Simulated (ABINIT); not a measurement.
# Electron bands of BeS

BeS, cubic, space group F4̄3m (No. 216), a = 4.850 Å. These bands were computed with PBE in ABINIT (a plane-wave cutoff of 1034 eV). Dots are the computed points. Zero is the top of the valence band.

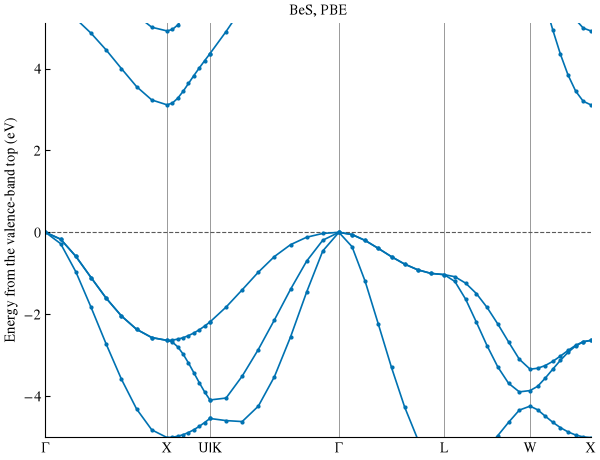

On the lines shown, the highest filled state is at Γ, the lowest empty one at X. That makes an indirect gap of 3.11 eV. Vertical transitions start at 5.66 eV, between Γ and X (about 13 % of the way from Γ). PBE as a rule gives too small a gap, so the measured one is probably larger.

| point | highest filled (eV) | lowest empty (eV) | difference (eV) |
| --- | --- | --- | --- |
| Γ | 0.00 | 5.66 | 5.66 |
| X | −2.64 | 3.11 | 5.75 |
| U | −2.19 | 4.36 | 6.55 |
| K | −2.19 | 4.36 | 6.55 |
| L | −1.03 | 5.48 | 6.51 |
| W | −3.34 | 6.46 | 9.80 |

Some of these levels lie outside the frame of the plot.

Measured cost of this study's runs, whether or not they are used above (ABINIT, PBE, BeS, 2 atoms, cutoff 38 Ha), all on 4 MPI ranks of Arm Neoverse V1, shared host:

| run | k-mesh | wall time |
| --- | --- | --- |
| SCF | 8×8×8 | 6.5 s |
| bands | – | 5.9 s |

Each time is that of one step. Some steps read the files of earlier runs, which need not all be listed here.
